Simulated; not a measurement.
# Bands by layer and vacuum level of the (110) face of fcc Ag (8-atom slab), part 2 of 3

Aim: the bands that angle-resolved photoemission would see on the (110) face of fcc Ag (8-atom slab), and the vacuum level. Spin–orbit coupling is left out of the bands unless a step names it.

What experiments report for this system:
- Band energy, Shockley-type surface state, relative to Fermi level: -0.055 eV (high-resolution photoemission; clean Ag(110) crystal, earlier characterisation; 300 K; surface state, not a bulk band; from the group's earlier home-laboratory measurement, cited to a reference). Quoted in “Natural linewidth analysis of d-band photoemission from Ag(110)”, 2000, arxiv:cond-mat/0010057.

DFT, PBEsol, plane-wave PAW, scalar-relativistic; PAW set soft_1.

So far, work function, upper face (eV): step 3 (relaxation) 4.31.

## Step 4: Layer-resolved bands, DOS and potential (continued)

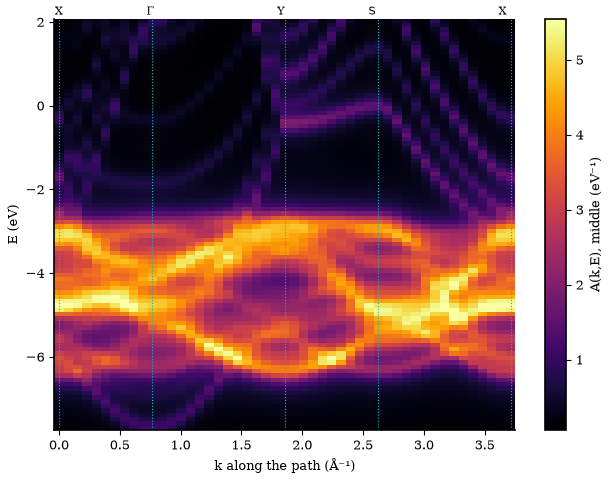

A(k,E), middle over k along the path and E. Zero: Fermi level.

Peaks of A(k,E) at the labelled points: for each region the eleven nearest the zero at most, each over 6 % of that point's highest, and the highest may be left out; weight and spread sum the levels within three half widths or 0.3 eV, so near peaks share levels. Peaks of the spectral function, the first 40 of 103 rows:

| point | weight on | E (eV) | A (1/eV) | weight near the peak | rms spread of levels (eV) |
| --- | --- | --- | --- | --- | --- |
| X | total | -6.06 | 7.985 | 10 | 0.333 |
| X | total | -5.54 | 8.466 | 8 | 0.265 |
| X | total | -4.78 | 15.68 | 12 | 0.154 |
| X | total | -4.14 | 11.25 | 14 | 0.362 |
| X | total | -2.98 | 15.13 | 14 | 0.233 |
| X | total | -1.7 | 4.067 | 2 | 0 |
| X | total | -0.28 | 3.502 | 2 | 0 |
| X | total | 1.56 | 3.319 | 2 | 0 |
| X | top | -6.04 | 1.671 | 2.195 | 0.318 |
| X | top | -5.52 | 2.226 | 1.5 | 0.2 |
| X | top | -4.76 | 3.475 | 3.377 | 0.24 |
| X | top | -4.5 | 3.349 | 3.868 | 0.278 |
| X | top | -4.14 | 2.99 | 3.876 | 0.363 |
| X | top | -3.82 | 2.606 | 3.015 | 0.328 |
| X | top | -2.94 | 4.179 | 3.595 | 0.222 |
| X | top | -1.7 | 1.056 | 0.513 | 0 |
| X | top | -0.28 | 1.066 | 0.614 | 0 |
| X | top | 1.56 | 1.406 | 0.861 | 0 |
| X | middle | -6.32 | 2.946 | 2.804 | 0.18 |
| X | middle | -6.02 | 3.285 | 4.027 | 0.326 |
| X | middle | -5.58 | 2.868 | 2.815 | 0.244 |
| X | middle | -4.78 | 6.121 | 4.368 | 0.141 |
| X | middle | -4.14 | 3.924 | 4.22 | 0.348 |
| X | middle | -3.06 | 5.114 | 5.367 | 0.291 |
| X | middle | -1.7 | 1.572 | 0.807 | 0 |
| X | middle | -0.28 | 0.947 | 0.53 | 0 |
| Γ | total | -6.9 | 2.614 | 2 | 0.271 |
| Γ | total | -6.08 | 6.385 | 6 | 0.253 |
| Γ | total | -4.62 | 13.56 | 17 | 0.334 |
| Γ | total | -4.2 | 13.79 | 17 | 0.346 |
| Γ | total | -3.86 | 12.41 | 15 | 0.294 |
| Γ | total | -3 | 9.967 | 11 | 0.308 |
| Γ | total | -1.86 | 2.393 | 1 | 0 |
| Γ | total | -0.36 | 1.857 | 1 | 0 |
| Γ | total | 1.54 | 1.989 | 2 | 0.233 |
| Γ | total | 1.98 | 1.997 | 2 | 0.233 |
| Γ | top | -6.02 | 1.601 | 1.355 | 0.215 |
| Γ | top | -5.74 | 1.546 | 1.751 | 0.307 |
| Γ | top | -4.58 | 3.485 | 4.123 | 0.295 |
| Γ | top | -4.24 | 3.857 | 4.723 | 0.353 |

The DOS has structure finer than the step of the table below, so its rows give means over 1 eV, whole bins alone (the curve runs from -9.53 to 4.58 eV). Peaks (eV: height): total -5.8: 21.5, -4.5: 28.4, -3.0: 29.7; Ag 4d -4.5: 27.2, -3.0: 29.0; Ag 5s -6.0: 2.88, -1.6: 1.57, -0.3: 1.74, 1.6: 1.52; Ag 5p* 3.4: 2.02.

* holds the states left over by the projection beside any projected weight of its own. Table of DOS by E, zero at the Fermi level; means over each step; values in states/eV/cell:

| E (eV) | total | Ag 4d | Ag 5s | Ag 5p* |
| --- | --- | --- | --- | --- |
| -9 | 0 | 0 | 0 | 0 |
| -8 | 0.0837 | 5.5e-4 | 0.0827 | 5.1e-4 |
| -7 | 0.869 | 0.132 | 0.728 | 0.00920 |
| -6 | 15.1 | 13.0 | 2.08 | 0.0866 |
| -5 | 22.1 | 21.0 | 0.940 | 0.176 |
| -4 | 23.7 | 22.8 | 0.737 | 0.193 |
| -3 | 21.2 | 20.5 | 0.632 | 0.0783 |
| -2 | 1.85 | 0.837 | 0.939 | 0.0738 |
| -1 | 1.77 | 0.482 | 1.12 | 0.174 |
| 0 | 2.52 | 0.402 | 1.51 | 0.608 |
| 1 | 2.19 | 0.219 | 1.11 | 0.856 |
| 2 | 2.78 | 0.167 | 1.16 | 1.46 |
| 3 | 2.37 | 0.0945 | 0.712 | 1.56 |
| 4 | 2.26 | 0.0882 | 0.747 | 1.43 |

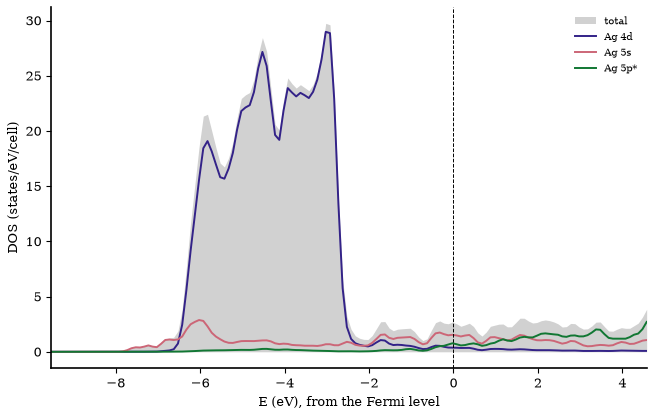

DOS, plotted against E.

Sums over each group's atoms; a table of it gives point samples, which can step over narrow peaks. DOS of the group against E, zero at the Fermi level; 7 of 10 lines; values in states/eV:

| E (eV) | other layers: Ag 4d | middle: Ag 4d | layer 1: Ag 4d | layer 2: Ag 4d | layer 3: Ag 4d | other layers: Ag 5s | middle: Ag 5s |
| --- | --- | --- | --- | --- | --- | --- | --- |
| -9 | 0 | 0 | 0 | 0 | 0 | 0 | 0 |
| -8 | 1.7e-5 | 9.2e-6 | 5.8e-6 | 9.4e-6 | 0 | 0.00254 | 0.00402 |
| -7 | 0.0137 | 0.00848 | 0.00346 | 0.00683 | 0.00340 | 0.201 | 0.213 |
| -6 | 5.30 | 5.16 | 0.678 | 1.87 | 2.75 | 0.937 | 0.827 |
| -5 | 8.14 | 5.15 | 2.62 | 3.20 | 2.32 | 0.370 | 0.205 |
| -4 | 8.54 | 4.63 | 3.63 | 2.32 | 2.59 | 0.270 | 0.158 |
| -3 | 10.3 | 6.37 | 3.83 | 3.53 | 2.97 | 0.239 | 0.158 |
| -2 | 0.221 | 0.152 | 0.0678 | 0.0704 | 0.0831 | 0.273 | 0.174 |
| -1 | 0.184 | 0.125 | 0.0498 | 0.0669 | 0.0675 | 0.486 | 0.238 |
| 0 | 0.137 | 0.0983 | 0.0404 | 0.0428 | 0.0534 | 0.602 | 0.283 |
| 1 | 0.0905 | 0.0746 | 0.0253 | 0.0301 | 0.0350 | 0.499 | 0.272 |
| 2 | 0.0568 | 0.0381 | 0.0153 | 0.0252 | 0.0163 | 0.433 | 0.214 |
| 3 | 0.0333 | 0.0250 | 0.00864 | 0.0130 | 0.0116 | 0.270 | 0.198 |
| 4 | 0.0351 | 0.0322 | 0.00651 | 0.0120 | 0.0166 | 0.287 | 0.234 |

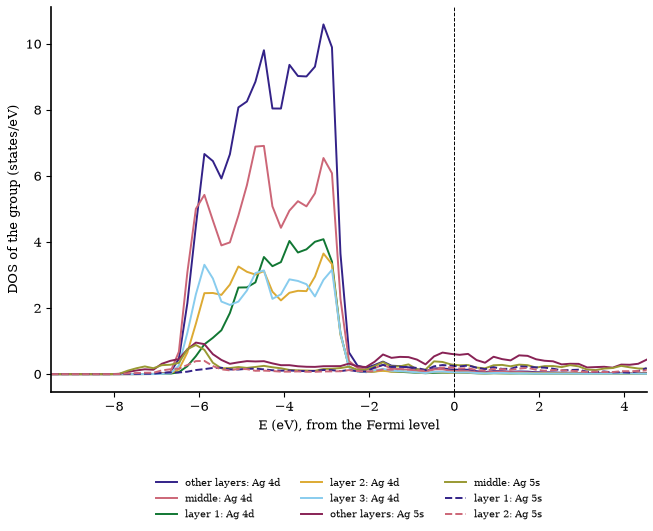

DOS of the group against E.

This run's widths, added to any smearing of the DOS itself: Gaussian 0.3 eV, Lorentzian 0.2 eV plus 0.08 an eV of depth. Intensity against binding energy, zero at the Fermi level; values in % of the maximum within 13 eV:

| binding energy (eV) | 21.2 eV | 40.8 eV | 60 eV | 1486.7 eV | 5950 eV |
| --- | --- | --- | --- | --- | --- |
| -1 | 1.25 | 1.19 | 1.19 | 1.29 | 1.51 |
| 0 | 3.17 | 2.74 | 2.76 | 3.58 | 7.52 |
| 1 | 5.92 | 5.45 | 5.49 | 6.67 | 12.1 |
| 2 | 13.5 | 12.9 | 13.0 | 14.1 | 17.9 |
| 3 | 92.8 | 91.7 | 91.7 | 93.1 | 93.6 |
| 4 | 96.4 | 95.8 | 95.8 | 96.6 | 97.4 |
| 5 | 84.6 | 79.6 | 79.6 | 86.3 | 88.8 |
| 6 | 50.2 | 42.0 | 42.1 | 53.4 | 60.3 |
| 7 | 9.45 | 8.07 | 8.09 | 10.3 | 13.7 |
| 8 | 3.34 | 2.97 | 2.97 | 3.56 | 4.44 |
| 9 | 1.79 | 1.62 | 1.62 | 1.87 | 2.14 |

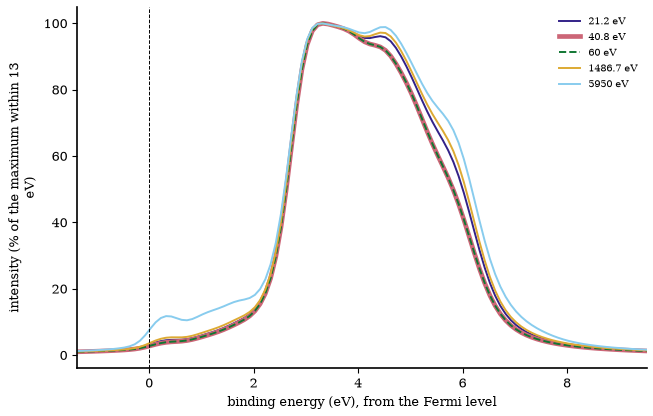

Intensity, plotted against binding energy.

Maxima picked by a test of local sharpness, so broad peaks and shoulders can be missing; peaks within 0.45 eV of a curve's cut are left out. Valence peaks, by row:

| photon energy (eV) | binding energy (eV) | height (% of the maximum within 13 eV) | main shell | its share (%) |
| --- | --- | --- | --- | --- |
| 21.2 | 4.45 | 96.14 | Ag 4d | 99.75 |
| 21.2 | 3.3 | 100 | Ag 4d | 99.85 |
| 40.8 | 3.3 | 100 | Ag 4d | 99.96 |
| 60 | 3.3 | 100 | Ag 4d | 99.94 |
| 1487 | 4.45 | 97.27 | Ag 4d | 99.22 |
| 1487 | 3.3 | 100 | Ag 4d | 99.46 |
| 5950 | 4.5 | 98.97 | Ag 4d | 94.62 |
| 5950 | 3.3 | 100 | Ag 4d | 96.28 |
| 5950 | 0.35 | 11.82 | Ag 5s | 63 |

The planar mean, electrostatic potential oscillates, so the rows of the table below give means over windows of 2 Å about each position, cut where the curve ends. Its maxima inside the range that stand out by 2 % of the span (Å: eV): 8.8: -5.28, 10.8: -5.43, 12.3: -5.43, 14.3: -5.28. Its minima: 7.4: -7.49, 10.1: -6.52, 11.6: -5.81, 13.0: -6.52, 15.7: -7.49.

From the Fermi level. Planar mean, electrostatic potential against z; means over each step:

| z (Å) | planar mean, electrostatic potential (eV) |
| --- | --- |
| 0 | 4.31 |
| 2 | 4.31 |
| 4 | 4.24 |
| 6 | -1.06 |
| 8 | -6.00 |
| 10 | -5.78 |
| 12 | -5.74 |
| 14 | -5.55 |
| 16 | -5.74 |
| 18 | 2.92 |
| 20 | 4.31 |
| 22 | 4.31 |

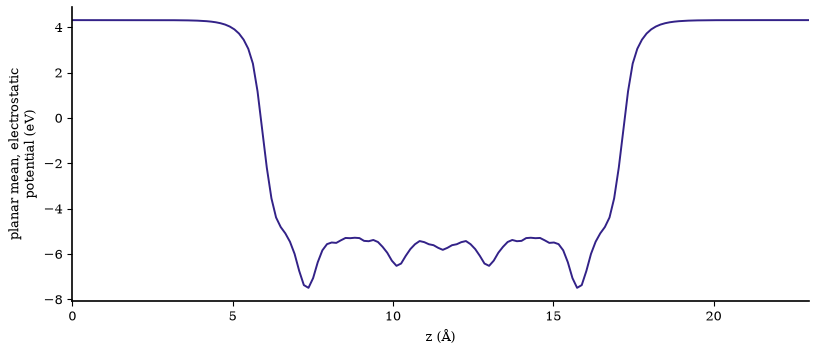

Planar mean, electrostatic potential against z.

Shapes are the site's partial DOS without matrix elements, which overweights lines from ligand s bands. Table of intensity, Ag L-beta2 by emission energy less the core level's binding energy, zero at the Fermi level; read off at these points:

| emission energy less the core level's binding energy (eV) | intensity, Ag L-beta2 (% of the unpolarised maximum) |
| --- | --- |
| -9.50 | 10.7 |
| -9.00 | 13.2 |
| -8.50 | 16.7 |
| -8.00 | 21.6 |
| -7.50 | 28.7 |
| -7.00 | 38.8 |
| -6.50 | 51.8 |
| -6.00 | 66.5 |
| -5.50 | 80.6 |
| -5.00 | 91.8 |
| -4.50 | 98.5 |
| -4.12 | 100.0 |
| -4.00 | 99.7 |
| -3.50 | 94.4 |
| -3.00 | 82.6 |
| -2.50 | 66.3 |
| -2.00 | 50.0 |
| -1.50 | 36.9 |
| -1.00 | 27.5 |
| -0.50 | 21.0 |
| 0.00 | 16.3 |
| 0.50 | 12.9 |
| 1.00 | 10.4 |

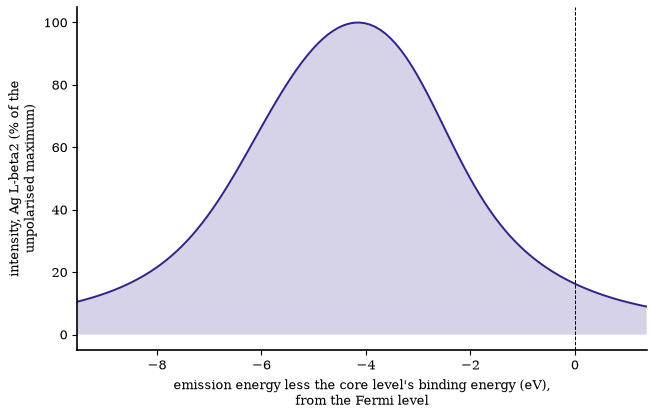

Intensity, Ag L-beta2, plotted against emission energy less the core level's binding energy.

Window up to 4.6 eV. Shell moments, by row:

| element | shell | occupied states an atom | centre of occupied part (eV) | rms width of occupied part (eV) | centre up to the window's top (eV) | rms width up to the window's top (eV) |
| --- | --- | --- | --- | --- | --- | --- |
| Ag | 5s | 1.005 | -3.833 | 2.302 | -1.682 | 3.477 |
| Ag | 5p* | 0.1333 | -2.661 | 2.082 | 1.911 | 2.38 |
| Ag | 4d | 9.861 | -4.28 | 1.087 | -4.224 | 1.234 |

Shapes are the site's partial DOS without matrix elements, which overweights lines from ligand s bands. Emission peaks, by row:

| line | energy (eV) | height (%) |
| --- | --- | --- |
| Ag L-beta2 | -4.15 | 100 |

The broadened DOS, unweighted empty DOS by E, zero at the Fermi level; read off at these points:

| E (eV) | broadened DOS, unweighted empty DOS (states/eV/cell) |
| --- | --- |
| -0.50 | 0.0327 |
| 0.00 | 1.23 |
| 0.50 | 2.08 |
| 1.00 | 2.27 |
| 1.50 | 2.66 |
| 1.78 | 2.78 |
| 2.00 | 2.76 |
| 2.50 | 2.53 |
| 3.00 | 2.31 |
| 3.50 | 2.31 |

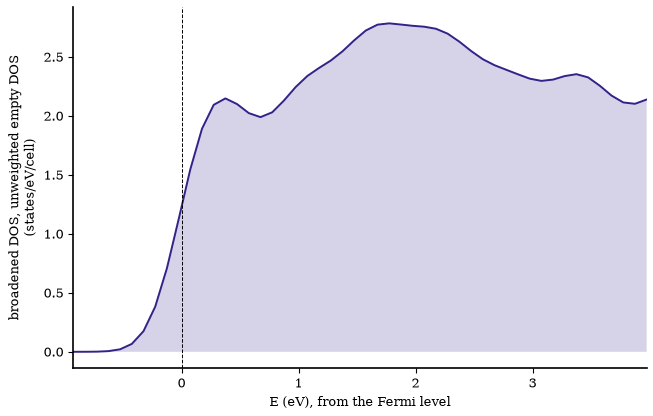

Broadened DOS, unweighted empty DOS against E.

Recipe: projected DOS times atomic cross section and asymmetry factor (linear light, 0° from the polarisation), occupied states only, Fermi edge at 300 K, a Lorentzian width of 0.2 eV growing by 0.08 eV per eV of binding energy, and a resolution of 0.3 eV. Each atom is damped by exp[−depth/(λ cos θ)], θ = 60° from the normal, λ from the universal curve. Curves are cut 10 eV under the photon energy, above any shell that the free atom's threshold puts out of reach, or at the lower edge of the window: 9.6 eV at 21.2 eV, 9.6 eV at 40.8 eV, 9.6 eV at 60 eV, 9.6 eV at 1486.7 eV and 9.6 eV at 5950 eV. A star in tables and legends marks shells that hold the states left over by the projection (1.1 % of the filled ones), a stand-in for orbitals that the files don't project on. Matrix elements of the solid and inelastic losses aren't modelled, nor non-dipole terms, which matter above 3 keV.

How the area divides among the shells (%):

| shell | 21.2 eV | 40.8 eV | 60 eV | 1486.7 eV | 5950 eV |
| --- | --- | --- | --- | --- | --- |
| Ag 5s | 0.2 | 0.1 | 0.2 | 1.7 | 11.4 |
| Ag 4d | 99.6 | 99.9 | 99.8 | 98.2 | 88.4 |

Regions along c: top from 14.4 to 20.4 Å, middle from 9.5 to 13.6 Å.

States with weight above 0.08 nearest the zero at X of the zone, within the window kept, -7.7 to 2.0 eV (levels that the program groups as degenerate share a row):

| E (eV) | weight, total | weight, top | weight, middle |
| --- | --- | --- | --- |
| -3.33 | 2.00 | 0.47 | 0.72 |
| -3.22 | 2.00 | 0.24 | 1.00 |
| -3.05 | 2.00 | 0.41 | 1.05 |
| -2.96 | 2.00 | 0.71 | 0.44 |
| -2.94 | 2.00 | 0.53 | 0.61 |
| -2.86 | 2.00 | 0.71 | 0.28 |
| -2.55 | 2.00 | 0.52 | 0.71 |
| -1.69 | 2.00 | 0.51 | 0.81 |
| -0.29 | 2.00 | 0.61 | 0.53 |
| 1.55 | 2.00 | 0.86 | 0.14 |

States with weight above 0.08 nearest the zero at Y of the zone, within the window kept, -7.7 to 2.0 eV (levels that the program groups as degenerate share a row):

| E (eV) | weight, total | weight, top | weight, middle |
| --- | --- | --- | --- |
| -3.19 | 2.00 | 0.60 | 0.73 |
| -3.09 | 2.00 | 0.57 | 0.69 |
| -2.94 | 2.00 | 0.43 | 0.71 |
| -2.91 | 2.00 | 0.70 | 0.35 |
| -2.77 | 2.00 | 0.43 | 0.75 |
| -2.73 | 2.00 | 0.41 | 0.83 |
| -0.43 | 2.00 | 0.26 | 1.12 |
| 0.04 | 2.00 | 0.60 | 0.40 |
| 0.75 | 2.00 | 0.58 | 0.77 |
| 1.67 | 2.00 | 0.59 | 0.54 |

States with weight above 0.08 nearest the zero at S of the zone, within the window kept, -7.7 to 2.0 eV (levels that the program groups as degenerate share a row):

| E (eV) | weight, total | weight, top | weight, middle |
| --- | --- | --- | --- |
| -3.80 | 2.00 | 0.71 | 0.39 |
| -3.79 | 2.00 | 0.69 | 0.57 |
| -3.62 | 2.00 | 0.43 | 0.63 |
| -3.15 | 2.00 | 0.44 | 0.83 |
| -2.95 | 2.00 | 0.07 | 1.49 |
| -2.90 | 2.00 | 0.66 | 0.38 |
| -2.85 | 2.00 | 0.85 | 0.14 |
| -2.72 | 2.00 | 0.50 | 0.68 |
| 0.01 | 2.00 | 0.38 | 0.93 |
| 1.38 | 2.00 | 0.65 | 0.41 |

The largest force component on a free atom is 0.024 eV/Å, so the atoms are at rest for these settings too. At the Fermi level the DOS is 2.66 states/eV a cell.

Run time: 20 s on 8 threads of Arm Neoverse V2, shared host (SCF, states at listed k-points and DOS, PBEsol, Ag, 8 atoms, k-mesh 10×14×1, cutoff 420 eV).

(Continued in part 3 of 3.)

[Hosts, paths, dates, database ids (printed as entryN), source tags and the programs' standing remarks are cut or masked in the printed files.]

[Maps of the electrostatic potential energy from the program leave out the sawtooth potential of an applied field or a dipole correction, so their vacuum need not be flat; work functions include it.]
